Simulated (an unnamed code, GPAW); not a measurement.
# Optical response of a layer of CdClF (model structure), part 2 of 2

A sheet has no bulk dielectric constant, so the results for CdClF (model structure) are given per area. The structure is a model built here, which may or may not match a known phase. The cell is first relaxed with the unnamed code.

GPAW 26.7.0; DFT, LDA, plane-wave PAW (GPAW data sets), scalar-relativistic, RPA, optical limit.

So far: Starting point; Relaxation.

## Step 3: Ground state

First the ground state: is it a metal or has it a gap?

This step: DFT, LDA, plane-wave PAW (GPAW data sets), scalar-relativistic, ground state (GPAW 26.7.0).

The cell differs from the one that the last finished run ended in (c 28.785 → 18.821 Å).

File gs.py:

```python
from ase import Atoms
from ase.dft.bandgap import bandgap
from gpaw import GPAW, PW, FermiDirac

atoms = Atoms(['Cd', 'Cl', 'F'],
              cell=[[3.626773755800, 0.003186265400, 0.000000000000],
                    [0.008959004400, 3.968617502200, 0.000000000000],
                    [0.000000000000, 0.000000000000, 18.820760460000]],
              scaled_positions=[[0.008614528400, 0.505650545500, 0.509270677800],
                                [0.999688771500, 0.004853327600, 0.435038052500],
                                [0.507870620100, 0.502249036900, 0.564961947500]],
              pbc=[True, True, False])
atoms.calc = GPAW(mode=PW(400), xc='LDA', kpts={'size': (6, 6, 1), 'gamma': True},
                  occupations=FermiDirac(0.05), maxiter=150, txt='gs.txt')
print('energy (eV)', atoms.get_potential_energy())
print('Fermi level (eV)', atoms.calc.get_fermi_level())
print('valence electrons', atoms.calc.get_number_of_electrons())
print('gap (eV)', bandgap(atoms.calc, output=None)[0])
print('direct gap (eV)', bandgap(atoms.calc, direct=True, output=None)[0])
atoms.calc.write('gs.gpw')
```

Run with:

```sh
> OMP_NUM_THREADS=1 python gs.py
```

Numbers of over 12 decimals in the logs are rounded to 6 here.

What it wrote:

```text
__  _  _
 | _ |_)|_||  |
 |__||  | ||/\| - 26.7.0

Versions:
  Python: 3.12.14
  ASE:    3.29.0
  Numpy:  2.5.5
  Scipy:  1.18.1
  Libxc:  7.0.0

Input parameters:
  mode=PW(ecut=400.0),
  kpts=MonkhorstPack(size=(6, 6, 1), gamma=True),
  maxiter=150,
  occupations=Occupations(name='fermi-dirac', width=0.05, fixmagmom=False),
  xc=XC(name='LDA')

Diagonalizing LCAO Hamiltonian
Converting LCAO to pw mode

             F
         Cd

                Cl

Atoms  # Å, Bohr magnetons
|   | symbol |        x |        y |         z |    initial magnetic moments |
| 0 |     Cd | 0.035773 | 2.006761 |  9.584861 | ( 0.0000,  0.0000,  0.0000) |
| 1 |     Cl | 3.625688 | 0.022446 |  8.187747 | ( 0.0000,  0.0000,  0.0000) |
| 2 |      F | 1.846431 | 1.994853 | 10.633013 | ( 0.0000,  0.0000,  0.0000) |

Unit cell  # Å
| periodic |        x |        y |         z |   lengths |    angles |
|      yes | 3.626774 | 0.003186 |  0.000000 |  3.626775 | 90.000000 |
|      yes | 0.008959 | 3.968618 |  0.000000 |  3.968628 | 90.000000 |
|       no | 0.000000 | 0.000000 | 18.820760 | 18.820760 | 89.820321 |

Number of symmetries: 1
Symmetry operations  # r_c * U_cc + t_c -> r_c
|   | kind |            matrix            |
| 0 |  E   |  1, 0, 0,  0, 1, 0,  0, 0, 1 |

BZ-sampling:
  Number of BZ points: 36
  Number of IBZ points: 20

  Monkhorst-Pack size: [6, 6, 1]
  Monkhorst-Pack shift: [0.083333, 0.083333, 0.0]

K-points  # in reciprocal-cell coordinates
|     |                                coordinates |     weight |
|   0 | (  0.00000000,   0.00000000,   0.00000000) | 0.02777778 |
|   1 | (  0.00000000,   0.16666667,   0.00000000) | 0.05555556 |
|   2 | (  0.00000000,   0.33333333,   0.00000000) | 0.05555556 |
|   3 | (  0.00000000,   0.50000000,   0.00000000) | 0.02777778 |
|   4 | (  0.16666667,  -0.33333333,   0.00000000) | 0.05555556 |
|   5 | (  0.16666667,  -0.16666667,   0.00000000) | 0.05555556 |
|   6 | (  0.16666667,   0.00000000,   0.00000000) | 0.05555556 |
|   7 | (  0.16666667,   0.16666667,   0.00000000) | 0.05555556 |
|   8 | (  0.16666667,   0.33333333,   0.00000000) | 0.05555556 |
|   9 | (  0.16666667,   0.50000000,   0.00000000) | 0.05555556 |
| ... |                                            |            |
|  19 | (  0.50000000,   0.50000000,   0.00000000) | 0.02777778 |

Plane wave coefficients: 4980
Cutoff: 400.0 eV

Spin-components: 1 (collinear spins)
Bands:           17
Projectors:      16
Spin-degeneracy: 2
Datatype:        complex128

Parallelization:
  kpt:    1
  domain: 1
  band:   1

Density:
  Valence electrons: 26.0
  Components: 1
  Grid points: [18 20 90]
  Charge: 0.0  # |e|

Potential:
  Grid points: [18 20 90]

species:
  Cd:
    name:    Cadmium
    id:
    Z:       48.0
    valence: 12
    core:    36
    charge:  0.0  # [|e|]
    compensation charges:
      type: gauss
      rc: 0.38  # [Å]
      lmax: 2
    cutoffs:
      filter: 2.12  # [Å]
      core: 2.62  # [Å]
    projectors
    | kind |    occ | energy [eV] | rcut [Å] |
    |   5s |  2.000 |      -5.950 |    1.191 |
    |   5p |  0.000 |      -1.328 |    1.228 |
    |   4d | 10.000 |     -11.904 |    1.164 |
    |    s |        |      21.261 |    1.191 |
    |    p |        |      25.883 |    1.228 |
    |    d |        |      15.307 |    1.164 |

    Using partial waves for Cd as LCAO basis

  Cl:
    name:    Chlorine
    id:
    Z:       17.0
    valence: 7
    core:    10
    charge:  0.0  # [|e|]
    compensation charges:
      type: gauss
      rc: 0.25  # [Å]
      lmax: 2
    cutoffs:
      filter: 1.40  # [Å]
      core: 1.49  # [Å]
    projectors
    | kind |    occ | energy [eV] | rcut [Å] |
    |   3s |  2.000 |     -20.688 |    0.794 |
    |   3p |  5.000 |      -8.701 |    0.794 |
    |    s |        |       6.523 |    0.794 |
    |    p |        |      18.511 |    0.794 |
    |    d |        |       0.000 |    0.794 |

    Using partial waves for Cl as LCAO basis

  F:
    name:    Fluorine
    id:
    Z:       9.0
    valence: 7
    core:    2
    charge:  0.0  # [|e|]
    compensation charges:
      type: gauss
      rc: 0.20  # [Å]
      lmax: 2
    cutoffs:
      filter: 1.14  # [Å]
      core: 0.74  # [Å]
    projectors
    | kind |    occ | energy [eV] | rcut [Å] |
    |   2s |  2.000 |     -29.647 |    0.635 |
    |   2p |  5.000 |     -11.293 |    0.635 |
    |    s |        |      -2.435 |    0.635 |
    |    p |        |      15.918 |    0.635 |
    |    d |        |       0.000 |    0.635 |

    Using partial waves for F as LCAO basis

Reference energy: -167254.055077  # eV

eigensolver:
  PPCG
  Converge bands: occupied
  niter=2

density mixing:
  MSR1-Mixer
  Pratt-step length: 0.05
  Maximum mixing coefficient: 0.75
  Old densities: 10
  SVD Regularization: 0.005
  Good broyden scale: 1.0
  Trust region scale: 1.0
  Backstep threshold: 4.0
  History deletion threshold: 6.0
  Fourier metric: weight=20.0, sigma=0.015

occupation numbers:
  Fermi-Dirac:
    width: 0.0500  # eV

poisson solver:
  ecut: 3200.0  # eV

xc functional:
  name: None

convergence criteria:
- Maximum [total energy] change in last 3 cyles: 0.0005 eV / valence electron
- Maximum integral of absolute [dens]ity change: 0.0001 electrons / valence electron
- Maximum integral of absolute [eigenst]ate change: 4e-08 eV^2 / valence electron
maximum number of iterations: 150

SCF iterations
|iter     |      energy | eigst |  dens |
|iter:   1||  -10.257940 | -0.57 |       |
|iter:   2||   -9.995725 | -1.85 | -1.13 |
|iter:   3||   -9.135916 | -0.94 | -1.17 |
|iter:   4||   -9.096556 | -2.65 | -1.57 |
|iter:   5||   -9.087490 | -3.00 | -1.91 |
|iter:   6||   -9.085880c| -3.52 | -2.50 |
|iter:   7||   -9.085891c| -4.90 | -2.96 |
|iter:   8||   -9.085891c| -6.10 | -3.55 |
|iter:   9||   -9.085891c| -7.22 | -4.05c|
|iter:  10||   -9.085891c| -7.82c| -4.65c|

Converged in 10 steps
Energy contributions relative to reference atoms: (reference = -167254.055077)

Energy contributions:
  Kinetic:          20.590285
  Coulomb:         -17.470619
  Zero:              0.262467
  External:          0.000000
  Xc:              -12.468024
  Entropy:          -0.000000
  Spinorbit:         0.000000
  ----------------------------
  Free energy:      -9.085891
  Extrapolated:     -9.085891

dipole moment: (2.044072, -14.433779, -0.007838)  # |e|*Ang

Fermi level: -4.248
Eigenvalues  # (at kpt = [0.000, 0.000, 0.000])
| band index |      eig [eV] | occ [0-2] |
|          0 |       -26.773 |     2.000 |
|        ... |               |           |
|          5 |       -12.017 |     2.000 |
|          6 |       -11.627 |     2.000 |
|          7 |        -8.418 |     2.000 |
|          8 |        -8.089 |     2.000 |
|          9 |        -7.799 |     2.000 |
|         10 |        -6.697 |     2.000 |
|         11 |        -6.495 |     2.000 |
|         12 |        -5.903 |     2.000 |
|         13 |        -2.730 |     0.000 |
|         14 |        -0.055 |     0.000 |
|         15 |         1.704 |     0.000 |
|         16 |         2.044 |     0.000 |

Gap: 3.097 eV
Transition (v -> c):
  (s=0, k=3, n=12, [0.00, 0.50, 0.00]) -> (s=0, k=0, n=13, [0.00, 0.00, 0.00])
Direct/indirect transitions are different
Direct gap: 3.173 eV
Transition at: (s=0, k=0, n=12, [0.00, 0.00, 0.00])
vacuum-level: 2.027  # V

--- standard output ---
energy (eV) -9.085891
Fermi level (eV) -4.248252
valence electrons 26.0
gap (eV) 3.096925
direct gap (eV) 3.173355
```

Hardware: 1 thread of Arm Neoverse V2, shared host.

Read-outs, printed or worked out from the files:

```
energy                 : -9.086 eV
Fermi energy           : -4.248 eV
gap on the k-mesh      : 3.097 eV
direct gap on the mesh : 3.173 eV
electrons              : 26
```

There is a gap, 3.10 eV on this mesh (points off the mesh can give less), so no carriers' term is needed.

## Step 4: Bands for the response

At the fixed density, many empty bands are solved on the mesh of the response, since the spectrum sums over them.

This step: DFT, LDA, plane-wave PAW (GPAW data sets), scalar-relativistic, bands at fixed density (GPAW 26.7.0).

File nscf.py:

```python
from ase.dft.bandgap import bandgap
from gpaw import GPAW, FermiDirac

calc = GPAW('gs.gpw').fixed_density(kpts={'size': (17, 16, 1), 'gamma': True}, nbands=61, convergence={'bands': 55},
                                    occupations=FermiDirac(0.001), txt='nscf.txt')
print('gap (eV)', bandgap(calc, output=None)[0])
print('direct gap (eV)', bandgap(calc, direct=True, output=None)[0])
print('top band over the Fermi level (eV)', min(calc.get_eigenvalues(kpt=k)[54] for k in range(len(calc.get_ibz_k_points()))) - calc.get_fermi_level())
calc.write('full.gpw', mode='all')
```

Run with:

```sh
> OMP_NUM_THREADS=1 python nscf.py
```

What it wrote:

```text
Diagonalizing LCAO Hamiltonian
Converting LCAO to pw mode
convergence criteria:
- Maximum integral of absolute [eigenst]ate change: 4e-08 eV^2 / valence electron
maximum number of iterations: 150

SCF iterations
|iter     |      energy | eigst |  dens |
|iter:   1||             | +3.51 |       |
|iter:   2||             | +2.12 |       |
|iter:   3||             | +1.13 |       |
|iter:   4||             | -0.08 |       |
|iter:   5||             | -1.13 |       |
|iter:   6||             | -2.01 |       |
|iter:   7||             | -2.80 |       |
|iter:   8||             | -3.59 |       |
|iter:   9||             | -4.31 |       |
|iter:  10||             | -5.04 |       |
|iter:  11||             | -5.71 |       |
|iter:  12||             | -6.38 |       |
|iter:  13||             | -6.95 |       |
|iter:  14||             | -7.46c|       |
SCF steps: 14
  __  _  _
 | _ |_)|_||  |
 |__||  | ||/\| - 26.7.0

Versions:
  Python: 3.12.14
  ASE:    3.29.0
  Numpy:  2.5.5
  Scipy:  1.18.1
  Libxc:  7.0.0

Input parameters:
  mode=PW(ecut=400.0),
  convergence={'bands': 55},
  gpts=array([18, 20, 90]),
  kpts=MonkhorstPack(size=(17, 16, 1), gamma=True),
  maxiter=150,
  nbands=61,
  occupations=Occupations(name='fermi-dirac', width=0.001, fixmagmom=False),
  parallel={},
  xc=XC(name='LDA')

--- standard output ---
gap (eV) 3.096925
direct gap (eV) 3.173355
top band over the Fermi level (eV) 19.317297
```

## Step 5: Dielectric function, RPA

Local fields let the induced charge screen the field inside the cell, which as a rule lowers ε, most along directions where the density is uneven.

This step: DFT, LDA, plane-wave PAW (GPAW data sets), scalar-relativistic, RPA, optical limit (GPAW 26.7.0).

File df.py:

```python
from gpaw.response.df import DielectricFunction

df = DielectricFunction('full.gpw', frequencies={'type': 'nonlinear', 'domega0': 0.03, 'omega2': 8},
                        ecut=50,
                        eta=0.1,
                        nbands=55,
                        truncation='2D',
                        txt='df.txt')
for direction in ['x', 'y', 'z']:
    df.get_polarizability(xc='RPA', direction=direction, filename=f'df_{direction}.csv')
```

Run with:

```sh
> OMP_NUM_THREADS=1 python df.py
```

What it wrote:

```text
Using integrator: PointIntegrator
NonLinearFrequencyDescriptor(from 0.000 to 43.551 eV, 447 points)
Nonperiodic BCs:  [False False  True]
Using integrator: PointIntegrator
NonLinearFrequencyDescriptor(from 0.000 to 43.551 eV, 447 points)
Nonperiodic BCs:  [False False  True]

Calculating chi0 body with:
    Ground state adapter containing:
    Number of spins: 1
    Number of kpoints: 272
    Number of irreducible kpoints: 137
    Number of completely occupied states: 13
    Number of partially occupied states: 13

    Linear response parametrization:
    q_c: [0.0, 0.0, 0.0]
    Number of frequency points: 447
    Planewave cutoff: 50.0
    Number of bands: 55
    Number of planewaves: 209
    Broadening (eta): 0.1

Integrating chi0 body.

Symmetries of q_c:
    Direct symmetries (Uq -> q): 1
    Indirect symmetries (TUq -> q): 1
In total 2 allowed symmetries.

137 groups of equivalent kpoints. 49.632353% reduction.

Integral kind: spectral function

Calculating chi0 optical extensions with:
    Ground state adapter containing:
    Number of spins: 1
    Number of kpoints: 272
    Number of irreducible kpoints: 137
    Number of completely occupied states: 13
    Number of partially occupied states: 13

    Linear response parametrization:
    Number of frequency points: 447
    Planewave cutoff: 50.0
    Number of bands: 55
    Number of planewaves: 209
    Broadening (eta): 0.1
Integrating chi0 head and wings.

Symmetries of q_c:
    Direct symmetries (Uq -> q): 1
    Indirect symmetries (TUq -> q): 1
In total 2 allowed symmetries.

137 groups of equivalent kpoints. 49.632353% reduction.

Integral kind: spectral function wings
```

Read-outs, printed or worked out from the files:

| Property | Result |
| --- | --- |
| static polarisability along x | 0.5840 Å |
| strongest absorbance peak | 10.35 eV |
| peak absorbance | 6.344 % |

The absorbance of the free sheet has structure finer than the step of the table below, so its rows give means over 1 eV, whole bins alone (the curve runs from 0 to 19.2 eV). Peaks (eV: height): E ∥ x 6.4: 2.43, 10.4: 6.33, 11.9: 6.26, 15.5: 4.36; E ∥ y 5.9: 3.94, 8.9: 6.58, 11.0: 6.72, 13.5: 4.71.

Values under the direct gap are tails of Lorentzian lines. Absorbance of the free sheet against photon energy; means over each step:

```csv
photon energy (eV),E ∥ x (%),E ∥ y (%)
1,0.00199,0.00261
2,0.0120,0.0132
3,0.312,0.0724
4,0.800,1.47
5,0.736,2.21
6,1.66,3.12
7,1.89,3.22
8,2.70,3.69
9,3.10,5.57
10,5.00,4.13
11,5.12,5.40
12,5.62,4.56
13,5.05,3.71
14,3.75,4.05
15,3.23,3.26
16,3.73,2.68
17,3.10,2.85
18,2.63,2.72
```

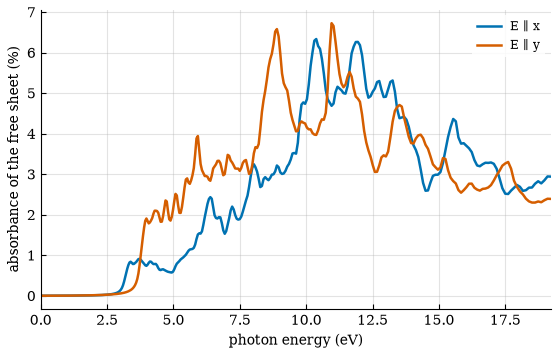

Absorbance of the free sheet against photon energy.

The Im polarisability per area has structure finer than the step of the table below, so its rows give means over 1 eV, whole bins alone (the curve runs from 0 to 19.2 eV). Peaks (eV: height): E ∥ x 3.4: 0.393, 6.4: 0.613, 8.0: 0.656, 10.4: 1.02, 11.9: 0.885, 15.5: 0.461; E ∥ y 4.7: 0.805, 5.1: 0.797, 5.9: 1.09, 8.9: 1.24, 11.0: 1.03, 13.5: 0.574; E ∥ z 6.4: 0.0850, 14.7: 0.326, 17.5: 0.364.

Values under the direct gap are tails of Lorentzian lines. Im polarisability per area against photon energy; means over each step:

```csv
photon energy (eV),E ∥ x (Å),E ∥ y (Å),E ∥ z (Å)
1,0.00283,0.00374,2.8e-4
2,0.00896,0.0100,6.6e-4
3,0.151,0.0362,0.00150
4,0.319,0.574,0.0162
5,0.232,0.710,0.0394
6,0.437,0.845,0.0632
7,0.434,0.748,0.0559
8,0.544,0.749,0.0288
9,0.557,1.04,0.0714
10,0.826,0.678,0.0926
11,0.772,0.816,0.0983
12,0.782,0.629,0.125
13,0.644,0.465,0.168
14,0.439,0.475,0.198
15,0.349,0.354,0.295
16,0.381,0.271,0.281
17,0.296,0.271,0.334
18,0.235,0.245,0.340
```

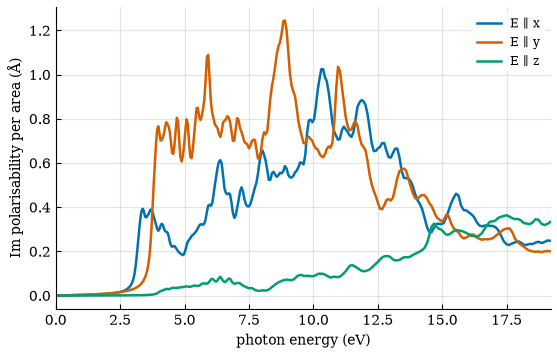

Im polarisability per area against photon energy.

Re polarisability per area against photon energy:

```csv
photon energy (eV),E ∥ x (Å),E ∥ y (Å),E ∥ z (Å)
0,0.584,0.750,0.217
2,0.647,0.830,0.223
4,0.591,1.15,0.260
6,0.703,0.414,0.257
8,0.545,0.553,0.248
10,0.506,4.0e-4,0.269
12,-0.0751,-0.309,0.290
14,-0.280,-0.230,0.320
16,-0.186,-0.188,0.210
18,-0.144,-0.205,0.126
```

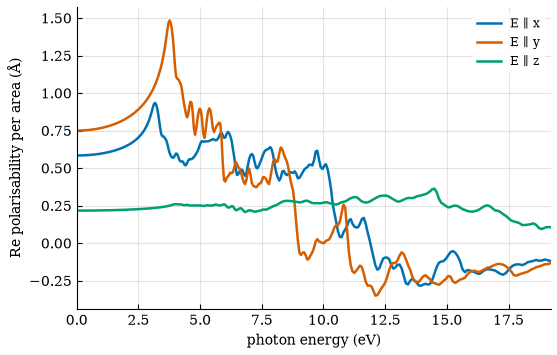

Re polarisability per area, plotted against photon energy.

## Step 6: Outcome

```
static polarisability along x : 0.584 Å
strongest absorbance peak     : 10.4 eV
peak absorbance               : 6.34 %
```

In words: At this level (LDA, RPA) the CdClF sheet has a static in-plane polarisability of 0.58 Å and absorbs 0.0 % of green light at normal incidence (E ∥ x). In the base run the highest peak of the absorbance is 6.3 % of normally incident light, at 10.35 eV (E ∥ x, up to 19 eV). On the mesh the gap is 3.10 eV and the least direct gap 3.17 eV, so on this mesh the band edges lie at different points. Excitons and phonon-assisted transitions are missing; LDA gaps are as a rule too small, which pulls the onset down and the polarisability up. The sum runs over mesh points, so small or evenly spaced maxima can still be ripples of the mesh. The curves end at 19 eV, about where the summed bands run out. GPAW gives the polarisability directly, with the Coulomb interaction cut off across the sheet. In this version of GPAW the matrix elements of the optical limit are incomplete, which can lower ε − 1 by up to a tenth where first-row anions or d states rule, and shift it by more in d metals.

[Machine, clock and banner lines and Python warnings are left out of the logs.]

[Logs are printed without paths, hosts, clocks, repeated set-up lines and the standing remarks that a program may print on its own settings, such as how far it seeks lower states.]

[Hosts, paths, dates, database ids (printed as entryN), source tags and the programs' standing remarks are cut or masked in the printed files.]
